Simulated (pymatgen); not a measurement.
# SO₃ seen with X-rays and with neutrons

SO₃ (space group P2₁/c, No. 14); a = 6.200 Å, b = 4.060 Å, c = 9.310 Å and β = 109.8°. Both patterns were computed from this one structure by kinematic theory, for X-rays of 0.6887 Å and neutrons of 1.494 Å (nuclear scattering alone). The axis d doesn’t depend on the wavelength, so lines of the same planes stand at the same place.

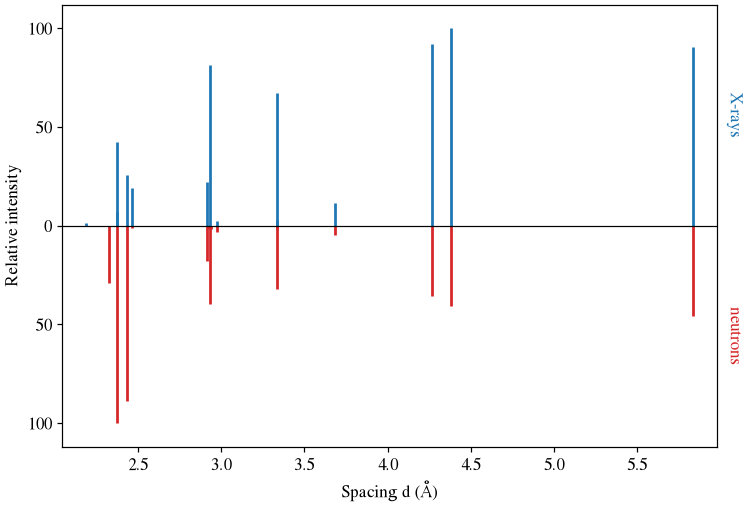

In the range that both cover, (002) (d = 4.379 Å) is the strongest line with X-rays and (212̄) (d = 2.375 Å) with neutrons. (112) goes from 26 % with X-rays to 89 % with neutrons. (002) goes from 100 % with X-rays to 41 % with neutrons. X-rays scatter from electrons, so S with 16 of them outweighs O with 8, and the atoms' scattering falls off towards small d. Neutrons scatter from nuclei, without such a fall-off, and with scattering lengths that have nothing to do with the number of electrons: 2.8 fm for S and 5.8 fm for O. The X-ray pattern was computed with the atoms at rest, the neutron pattern with B factors of 1.6 to 1.8 Å². Both patterns are scaled to their strongest line in the range shown; lines under about 1 % are missing.

Measured cost of the runs behind these results (pymatgen, SO3), all on 1 thread of AMD EPYC 9R45 (Zen 5), shared host:

| run | wall time |
| --- | --- |
| X-ray powder pattern | 1.2 s |
| neutron powder pattern | 1.1 s |
